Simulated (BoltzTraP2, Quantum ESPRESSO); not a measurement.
# Band extrema and thermoelectric coefficients of LaN, part 5 of 7

Aim: where do the bands of LaN have their extrema, how heavy are electrons and holes, and what Seebeck coefficient follows?

Quantum ESPRESSO 7.5; DFT LDA, scalar-relativistic, plane waves, GBRV ultrasoft pseudopotentials.

So far, gap on the ground-state mesh (eV): step 2 (a first look on a coarse mesh) 1.60; step 3 (relaxation) 1.18. The relaxed cell has a = 4.359, c = 3.550 Å (conventional setting).

### 6. Bands along a path

Eigenvalues along a path through the zone show the dispersion between the points of the mesh.

A path through the symmetry points, for the eye.

Input file bands.in:

```
&control
  verbosity = 'high'
   calculation = 'bands'
   prefix = 'x'
   outdir = './tmp'
   pseudo_dir = './pseudo'
/
&system
  nbnd = 26
   ibrav = 0
   nat = 4
   ntyp = 2
   ecutwfc = 45.0
   ecutrho = 270.0
   occupations = 'fixed'
/
&electrons
  diago_full_acc = .true.
  diago_thr_init = 1.0d-9
   conv_thr = 1.0d-12
   mixing_beta = 0.7
   electron_maxstep = 100
/
ATOMIC_SPECIES
 La    138.9055  La.upf
 N      14.0070  N.upf
CELL_PARAMETERS angstrom
     4.359285046    0.000000000    0.000000000
     0.000000000    4.359285046    0.000000000
     0.000000000    0.000000000    3.550002041
ATOMIC_POSITIONS crystal
 La     0.500000000   0.000000000   0.284665445
 La     0.000000000   0.500000000   0.715334555
 N      0.500000000   0.500000000   0.000000000
 N      0.000000000   0.000000000   0.000000000
K_POINTS crystal
 75
   0.000000000  0.000000000  0.000000000 1
   0.000000000  0.062500000  0.000000000 1
   0.000000000  0.125000000  0.000000000 1
   0.000000000  0.187500000  0.000000000 1
   0.000000000  0.250000000  0.000000000 1
   0.000000000  0.312500000  0.000000000 1
   0.000000000  0.375000000  0.000000000 1
   0.000000000  0.437500000  0.000000000 1
      [... 67 more points cut here ...]
```

Run with:

```bash
OMP_NUM_THREADS=1 mpirun -n 4 pw.x -nk 4 -in bands.in > bands.out
```

What it wrote:

```text
[banner, memory and clock lines left out]
Program PWSCF v.7.5

     Atomic positions and unit cell read from directory:
     ./tmp/x.save/

     Message from routine setup:
     using ibrav=0 with symmetry is DISCOURAGED, use correct ibrav instead

     G-vector sticks info

     bravais-lattice index     =            0
     lattice parameter (alat)  =       8.2379  a.u.
     unit-cell volume          =     455.2561 (a.u.)^3
     number of atoms/cell      =            4
     number of atomic types    =            2
     number of electrons       =        32.00
     number of Kohn-Sham states=           26
     kinetic-energy cutoff     =      45.0000  Ry
     charge density cutoff     =     270.0000  Ry
     Exchange-correlation= SLA  PZ   NOGX NOGC
                           (   1   1   0   0   0   0   0)

     celldm(1)=   8.237855  celldm(2)=   0.000000  celldm(3)=   0.000000
     celldm(4)=   0.000000  celldm(5)=   0.000000  celldm(6)=   0.000000

     crystal axes: (cart. coord. in units of alat)
               a(1) = (   1.000000   0.000000   0.000000 )
               a(2) = (   0.000000   1.000000   0.000000 )
               a(3) = (   0.000000   0.000000   0.814354 )

     reciprocal axes: (cart. coord. in units 2 pi/alat)
               b(1) = (  1.000000  0.000000  0.000000 )
               b(2) = (  0.000000  1.000000  0.000000 )
               b(3) = (  0.000000  0.000000  1.227967 )

     PseudoPot. # 1 for La read from file:
     ./pseudo/La.upf
     Pseudo is Ultrasoft + core correction, Zval = 11.0
     Using radial grid of  995 points,  8 beta functions with:
                l(1) =   0
                l(2) =   0
                l(3) =   1
                l(4) =   1
                l(5) =   2
                l(6) =   2
                l(7) =   3
                l(8) =   3
     Q(r) pseudized with  8 coefficients,  rinner =    1.700   1.700   1.700
                                                       1.700   1.700   1.700
                                                       1.700

     PseudoPot. # 2 for N  read from file:
     ./pseudo/N.upf
     Pseudo is Ultrasoft + core correction, Zval =  5.0
     Using radial grid of  729 points,  4 beta functions with:
                l(1) =   0
                l(2) =   0
                l(3) =   1
                l(4) =   1
     Q(r) pseudized with  8 coefficients,  rinner =    0.900   0.900   0.900

     atomic species   valence    mass     pseudopotential
     La               11.00   138.90550     La( 1.00)
     N                 5.00    14.00700     N ( 1.00)

     16 Sym. Ops., with inversion, found ( 8 have fractional translation)

   Cartesian axes

     site n.     atom                  positions (alat units)
         1        La     tau(   1) = (   0.5000000   0.0000000   0.2318185  )
         2        La     tau(   2) = (   0.0000000   0.5000000   0.5825357  )
         3        N      tau(   3) = (   0.5000000   0.5000000   0.0000000  )
         4        N      tau(   4) = (   0.0000000   0.0000000   0.0000000  )

   Crystallographic axes

     site n.     atom                  positions (cryst. coord.)
         1        La     tau(   1) = (  0.5000000  0.0000000  0.2846654  )
         2        La     tau(   2) = (  0.0000000  0.5000000  0.7153346  )
         3        N      tau(   3) = (  0.5000000  0.5000000  0.0000000  )
         4        N      tau(   4) = (  0.0000000  0.0000000  0.0000000  )

     number of k points=    75
                       cart. coord. in units 2pi/alat
        k(    1) = (   0.0000000   0.0000000   0.0000000), wk =   0.0266667
        k(    2) = (   0.0000000   0.0625000   0.0000000), wk =   0.0266667
        k(    3) = (   0.0000000   0.1250000   0.0000000), wk =   0.0266667
        k(    4) = (   0.0000000   0.1875000   0.0000000), wk =   0.0266667
        k(    5) = (   0.0000000   0.2500000   0.0000000), wk =   0.0266667
        k(    6) = (   0.0000000   0.3125000   0.0000000), wk =   0.0266667
        [...]

                       cryst. coord.
        k(    1) = (   0.0000000   0.0000000   0.0000000), wk =   0.0266667
        k(    2) = (   0.0000000   0.0625000   0.0000000), wk =   0.0266667
        k(    3) = (   0.0000000   0.1250000   0.0000000), wk =   0.0266667
        k(    4) = (   0.0000000   0.1875000   0.0000000), wk =   0.0266667
        k(    5) = (   0.0000000   0.2500000   0.0000000), wk =   0.0266667
        k(    6) = (   0.0000000   0.3125000   0.0000000), wk =   0.0266667
        [...]

     Dense  grid:    34155 G-vectors     FFT dimensions: (  48,  48,  36)

     Smooth grid:    18601 G-vectors     FFT dimensions: (  36,  36,  30)

     Dynamical RAM for                 wfc:       0.92 MB

     Dynamical RAM for     wfc (w. buffer):       0.92 MB

     Dynamical RAM for           str. fact:       1.04 MB

     Dynamical RAM for           local pot:       0.00 MB

     Dynamical RAM for          nlocal pot:       2.83 MB

     Dynamical RAM for                qrad:       6.33 MB

     Dynamical RAM for          rho,v,vnew:       3.46 MB

     Dynamical RAM for           G-vectors:       2.10 MB

     Dynamical RAM for          h,s,v(r/c):       0.12 MB

     Dynamical RAM for          <psi|beta>:       0.03 MB

     Dynamical RAM for                 psi:       1.84 MB

     Dynamical RAM for                hpsi:       1.84 MB

     Dynamical RAM for                spsi:       1.84 MB

     Dynamical RAM for      wfcinit/wfcrot:       1.86 MB

     Dynamical RAM for           addusdens:      72.96 MB

     Check: negative core charge=   -0.000002

     The potential is recalculated from file :
     ./tmp/x.save/charge-density

     negative rho (up, down):  1.027E-01 0.000E+00
     Starting wfcs are   48 randomized atomic wfcs

     Band Structure Calculation
     Davidson diagonalization with overlap

     Computing kpt #:     1  of    19 on this pool

     Computing kpt #:     2  of    19 on this pool

     Computing kpt #:     3  of    19 on this pool

     Computing kpt #:     4  of    19 on this pool

     Computing kpt #:     5  of    19 on this pool

     Computing kpt #:     6  of    19 on this pool
     c_bands:  1 eigenvalues not converged

     Computing kpt #:     7  of    19 on this pool
     c_bands:  1 eigenvalues not converged

     Computing kpt #:     8  of    19 on this pool
     c_bands:  1 eigenvalues not converged

     Computing kpt #:     9  of    19 on this pool
     c_bands:  1 eigenvalues not converged

     Computing kpt #:    10  of    19 on this pool

     Computing kpt #:    11  of    19 on this pool

     Computing kpt #:    12  of    19 on this pool

     Computing kpt #:    13  of    19 on this pool

     Computing kpt #:    14  of    19 on this pool

     Computing kpt #:    15  of    19 on this pool

     Computing kpt #:    16  of    19 on this pool

     Computing kpt #:    17  of    19 on this pool

     Computing kpt #:    18  of    19 on this pool

     Computing kpt #:    19  of    19 on this pool

     ethr =  1.00E-09,  avg # of iterations = 71.8

     End of band structure calculation

          k = 0.0000 0.0000 0.0000 (  2303 PWs)   bands (ev):

   -18.1688 -17.5877  -2.5529  -2.5529  -2.0334  -0.9432  -0.9432  -0.7334
     1.0012   1.9224  10.1705  12.0534  12.0534  12.1285  13.0498  13.0498
    14.4836  15.5998  15.8353  16.3885  16.8034  16.8034  16.9837  17.1036
    17.1077  17.1077

          k = 0.0000 0.0625 0.0000 (  2305 PWs)   bands (ev):

   -18.1628 -17.5928  -2.5819  -2.5392  -2.0346  -1.0069  -0.9609  -0.7420
     1.0687   2.0045  10.1963  12.0305  12.0585  12.0818  13.0015  13.0110
    14.5584  15.6474  15.8658  16.3300  16.7937  16.8119  16.8471  17.0924
    17.1120  17.2687

          k = 0.0000 0.1250 0.0000 (  2317 PWs)   bands (ev):

   -18.1452 -17.6078  -2.6580  -2.4985  -2.0450  -1.1631  -1.0127  -0.7688
     1.2590   2.2188  10.2719  11.9404  11.9689  12.0736  12.8857  12.9289
    14.7482  15.7049  15.9343  16.2649  16.5553  16.8397  16.9299  17.0447
    17.1362  17.4355

          k = 0.0000 0.1875 0.0000 (  2317 PWs)   bands (ev):

   -18.1166 -17.6325  -2.7554  -2.4319  -2.0882  -1.3332  -1.0960  -0.8147
     1.5421   2.4985  10.3910  11.7220  11.8869  12.0975  12.7500  12.8472
    14.9910  15.6388  15.9512  16.3163  16.3962  16.8931  16.9602  17.0237
    17.1742  17.5526

     [... levels at further points cut ...]
          k = 0.5000 0.5000 0.6140 (  2328 PWs)   bands (ev):

   -17.7088 -17.7088  -2.7898  -2.7898  -2.4379  -2.4379  -2.1449  -2.1449
     3.6872   3.6872  11.6978  11.6978  12.0206  12.0206  12.0973  12.0973
    16.1624  16.1624  16.2831  16.2831  16.9884  16.9884  17.2041  17.2041
    17.6096  17.6096

     XML data file, pseudopotentials, collected wavefunctions
```

Elapsed: 26 s, on 4 MPI ranks of Arm Neoverse V2, shared host; peak memory 0.12 GiB.

The electronic bands at the labelled points (eV, zero at the Fermi or highest occupied level of the dense run; v1 is the highest filled band, c1 the lowest empty one):

| point | v4 | v3 | v2 | v1 | c1 | c2 | c3 | c4 |
| --- | --- | --- | --- | --- | --- | --- | --- | --- |
| Γ | -1.26 | -1.18 | -0.26 | -0.26 | 1.17 | 2.29 | 2.52 | 3.08 |
| X | -1.23 | -1.23 | -1.01 | -1.01 | 2.12 | 2.12 | 2.76 | 2.76 |
| M | -1.54 | -1.54 | -0.77 | -0.77 | 1.86 | 1.86 | 2.77 | 2.77 |
| Γ | -1.26 | -1.18 | -0.26 | -0.26 | 1.17 | 2.29 | 2.52 | 3.08 |
| Z | -2.44 | -2.44 | -1.58 | -1.58 | 2.35 | 3.02 | 3.54 | 3.94 |
| R | -2.15 | -2.15 | -1.33 | -1.33 | 3.42 | 3.42 | 3.77 | 3.77 |
| A | -1.29 | -1.29 | -1.21 | -1.21 | 2.85 | 2.85 | 2.97 | 2.97 |
| Z | -2.44 | -2.44 | -1.58 | -1.58 | 2.35 | 3.02 | 3.54 | 3.94 |
| jump to X | -1.23 | -1.23 | -1.01 | -1.01 | 2.12 | 2.12 | 2.76 | 2.76 |
| R | -2.15 | -2.15 | -1.33 | -1.33 | 3.42 | 3.42 | 3.77 | 3.77 |
| jump to M | -1.54 | -1.54 | -0.77 | -0.77 | 1.86 | 1.86 | 2.77 | 2.77 |
| A | -1.29 | -1.29 | -1.21 | -1.21 | 2.85 | 2.85 | 2.97 | 2.97 |

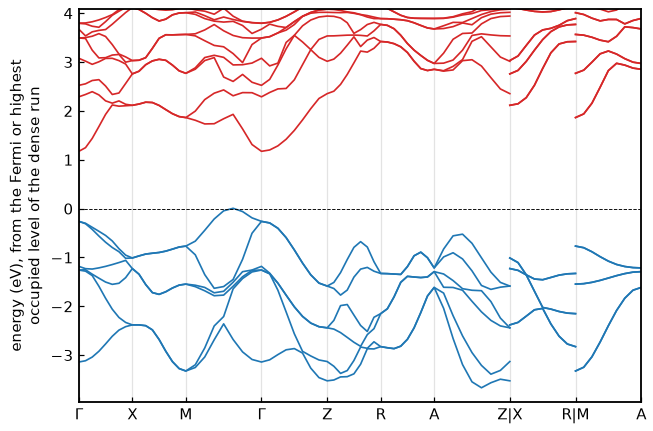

Electronic bands along the path; lines of filled and empty bands in two colours.

On this path the gap is indirect, 1.17 eV, with the valence top between M and Γ and the conduction bottom at Γ. The least direct gap is 1.43 eV.

### 7. Locating the extrema

An extremum need not lie on a mesh point. Small steps around each candidate give slope and curvature, and a Newton step moves towards the true extremum.

bands.in, as its differences from that of step 6:

```diff
@@ -36,11 +36,11 @@
 K_POINTS crystal
- 75
-   0.000000000  0.000000000  0.000000000 1
-   0.000000000  0.062500000  0.000000000 1
-   0.000000000  0.125000000  0.000000000 1
-   0.000000000  0.187500000  0.000000000 1
-   0.000000000  0.250000000  0.000000000 1
-   0.000000000  0.312500000  0.000000000 1
-   0.000000000  0.375000000  0.000000000 1
-   0.000000000  0.437500000  0.000000000 1
-      [... 67 more points cut here ...]
+ 38
+   0.357142857  0.357142857  0.000000000 1
+   0.392857143  0.357142857  0.000000000 1
+   0.357142857  0.392857143  0.000000000 1
+   0.357142857  0.357142857  0.029084078 1
+   0.382396671  0.382396671  0.000000000 1
+   0.382396671  0.331889044  0.000000000 1
+   0.382396671  0.357142857  0.020565549 1
+   0.382396671  0.357142857 -0.020565549 1
+      [... 30 more points cut here ...]
```

What it wrote:

```text
[banner, memory and clock lines left out]
Program PWSCF v.7.5

     Atomic positions and unit cell read from directory:
     ./tmp/x.save/

     Message from routine setup:
     using ibrav=0 with symmetry is DISCOURAGED, use correct ibrav instead

     G-vector sticks info

     bravais-lattice index     =            0
     lattice parameter (alat)  =       8.2379  a.u.
     unit-cell volume          =     455.2561 (a.u.)^3
     number of atoms/cell      =            4
     number of atomic types    =            2
     number of electrons       =        32.00
     number of Kohn-Sham states=           26
     kinetic-energy cutoff     =      45.0000  Ry
     charge density cutoff     =     270.0000  Ry
     Exchange-correlation= SLA  PZ   NOGX NOGC
                           (   1   1   0   0   0   0   0)

     celldm(1)=   8.237855  celldm(2)=   0.000000  celldm(3)=   0.000000
     celldm(4)=   0.000000  celldm(5)=   0.000000  celldm(6)=   0.000000

     crystal axes: (cart. coord. in units of alat)
               a(1) = (   1.000000   0.000000   0.000000 )
               a(2) = (   0.000000   1.000000   0.000000 )
               a(3) = (   0.000000   0.000000   0.814354 )

     reciprocal axes: (cart. coord. in units 2 pi/alat)
               b(1) = (  1.000000  0.000000  0.000000 )
               b(2) = (  0.000000  1.000000  0.000000 )
               b(3) = (  0.000000  0.000000  1.227967 )

     PseudoPot. # 1 for La read from file:
     ./pseudo/La.upf
     Pseudo is Ultrasoft + core correction, Zval = 11.0
     Using radial grid of  995 points,  8 beta functions with:
                l(1) =   0
                l(2) =   0
                l(3) =   1
                l(4) =   1
                l(5) =   2
                l(6) =   2
                l(7) =   3
                l(8) =   3
     Q(r) pseudized with  8 coefficients,  rinner =    1.700   1.700   1.700
                                                       1.700   1.700   1.700
                                                       1.700

     PseudoPot. # 2 for N  read from file:
     ./pseudo/N.upf
     Pseudo is Ultrasoft + core correction, Zval =  5.0
     Using radial grid of  729 points,  4 beta functions with:
                l(1) =   0
                l(2) =   0
                l(3) =   1
                l(4) =   1
     Q(r) pseudized with  8 coefficients,  rinner =    0.900   0.900   0.900

     atomic species   valence    mass     pseudopotential
     La               11.00   138.90550     La( 1.00)
     N                 5.00    14.00700     N ( 1.00)

     16 Sym. Ops., with inversion, found ( 8 have fractional translation)

   Cartesian axes

     site n.     atom                  positions (alat units)
         1        La     tau(   1) = (   0.5000000   0.0000000   0.2318185  )
         2        La     tau(   2) = (   0.0000000   0.5000000   0.5825357  )
         3        N      tau(   3) = (   0.5000000   0.5000000   0.0000000  )
         4        N      tau(   4) = (   0.0000000   0.0000000   0.0000000  )

   Crystallographic axes

     site n.     atom                  positions (cryst. coord.)
         1        La     tau(   1) = (  0.5000000  0.0000000  0.2846654  )
         2        La     tau(   2) = (  0.0000000  0.5000000  0.7153346  )
         3        N      tau(   3) = (  0.5000000  0.5000000  0.0000000  )
         4        N      tau(   4) = (  0.0000000  0.0000000  0.0000000  )

     number of k points=    38
                       cart. coord. in units 2pi/alat
        k(    1) = (   0.3571429   0.3571429   0.0000000), wk =   0.0526316
        k(    2) = (   0.3928571   0.3571429   0.0000000), wk =   0.0526316
        k(    3) = (   0.3571429   0.3928571   0.0000000), wk =   0.0526316
        k(    4) = (   0.3571429   0.3571429   0.0357143), wk =   0.0526316
        k(    5) = (   0.3823967   0.3823967   0.0000000), wk =   0.0526316
        k(    6) = (   0.3823967   0.3318890   0.0000000), wk =   0.0526316
        [...]

                       cryst. coord.
        k(    1) = (   0.3571429   0.3571429   0.0000000), wk =   0.0526316
        k(    2) = (   0.3928571   0.3571429   0.0000000), wk =   0.0526316
        k(    3) = (   0.3571429   0.3928571   0.0000000), wk =   0.0526316
        k(    4) = (   0.3571429   0.3571429   0.0290841), wk =   0.0526316
        k(    5) = (   0.3823967   0.3823967   0.0000000), wk =   0.0526316
        k(    6) = (   0.3823967   0.3318890   0.0000000), wk =   0.0526316
        [...]

     Dense  grid:    34155 G-vectors     FFT dimensions: (  48,  48,  36)

     Smooth grid:    18601 G-vectors     FFT dimensions: (  36,  36,  30)

     Dynamical RAM for                 wfc:       0.92 MB

     Dynamical RAM for     wfc (w. buffer):       0.92 MB

     Dynamical RAM for           str. fact:       1.04 MB

     Dynamical RAM for           local pot:       0.00 MB

     Dynamical RAM for          nlocal pot:       2.83 MB

     Dynamical RAM for                qrad:       6.33 MB

     Dynamical RAM for          rho,v,vnew:       3.46 MB

     Dynamical RAM for           G-vectors:       2.10 MB

     Dynamical RAM for          h,s,v(r/c):       0.12 MB

     Dynamical RAM for          <psi|beta>:       0.03 MB

     Dynamical RAM for                 psi:       1.84 MB

     Dynamical RAM for                hpsi:       1.84 MB

     Dynamical RAM for                spsi:       1.84 MB

     Dynamical RAM for      wfcinit/wfcrot:       1.86 MB

     Dynamical RAM for           addusdens:      72.96 MB

     Check: negative core charge=   -0.000002

     The potential is recalculated from file :
     ./tmp/x.save/charge-density

     negative rho (up, down):  1.027E-01 0.000E+00
     Starting wfcs are   48 randomized atomic wfcs

     Band Structure Calculation
     Davidson diagonalization with overlap

     Computing kpt #:     1  of    10 on this pool

     Computing kpt #:     2  of    10 on this pool

     Computing kpt #:     3  of    10 on this pool

     Computing kpt #:     4  of    10 on this pool

     Computing kpt #:     5  of    10 on this pool

     Computing kpt #:     6  of    10 on this pool

     Computing kpt #:     7  of    10 on this pool

     Computing kpt #:     8  of    10 on this pool

     Computing kpt #:     9  of    10 on this pool

     Computing kpt #:    10  of    10 on this pool

     ethr =  1.00E-09,  avg # of iterations = 66.6

     End of band structure calculation

          k = 0.3571 0.3571 0.0000 (  2310 PWs)   bands (ev):

   -17.9048 -17.7940  -3.7962  -3.6058  -1.2908  -1.1707  -1.0696  -0.8102
     3.2884   3.5982  10.3605  10.5852  11.6111  11.6882  11.8305  12.9362
    15.0358  15.5949  16.3858  16.4495  16.7053  17.0150  17.1683  17.2231
    17.3352  17.3906

          k = 0.3929 0.3571 0.0000 (  2322 PWs)   bands (ev):

   -17.8897 -17.8053  -3.8357  -3.6913  -1.2598  -1.1124  -1.0656  -0.8106
     3.3926   3.6324  10.2817  10.4628  11.6272  11.6860  11.9787  12.8545
    15.0563  15.5398  16.3428  16.4041  16.7494  16.9689  17.1929  17.2687
    17.3349  17.3862

          k = 0.3571 0.3929 0.0000 (  2322 PWs)   bands (ev):

   -17.8897 -17.8053  -3.8357  -3.6913  -1.2598  -1.1124  -1.0656  -0.8106
     3.3926   3.6324  10.2817  10.4628  11.6272  11.6860  11.9787  12.8545
    15.0563  15.5398  16.3428  16.4041  16.7494  16.9689  17.1929  17.2687
    17.3349  17.3862

          k = 0.3571 0.3571 0.0357 (  2316 PWs)   bands (ev):

   -17.9035 -17.7931  -3.7907  -3.6021  -1.3272  -1.1500  -1.0793  -0.8161
     3.2882   3.5960  10.3711  10.5962  11.5628  11.7294  11.8311  12.9379
    15.0545  15.6020  16.3960  16.4580  16.7027  17.0106  17.1641  17.2271
    17.3320  17.3899

     [... levels at further points cut ...]
          k = 0.2143 0.1890 0.0253 (  2322 PWs)   bands (ev):

   -18.0564 -17.6788  -3.2015  -2.5356  -1.9978  -1.5352  -0.8952  -0.8877
     2.0879   2.9384  10.7046  11.5230  11.6427  11.7893  11.8430  13.3074
    15.2549  15.6762  15.8681  16.3003  16.5218  16.8802  17.1448  17.1863
    17.2916  17.5247

     XML data file, pseudopotentials, collected wavefunctions
```

Run time: 13 s. Hardware: 4 MPI ranks; peak memory 0.12 GiB; 53 s of CPU time.

(Part 5 of 7 ends here.)

[Launcher and loader lines and one remark on files are left out of these logs.]

[Logs are printed without paths, hosts, clocks, repeated set-up lines and the standing remarks that a program may print on its own settings, such as how far it seeks lower states.]

[Hosts, paths, dates, database ids (printed as entryN), source tags and the programs' standing remarks are cut or masked in the printed files.]
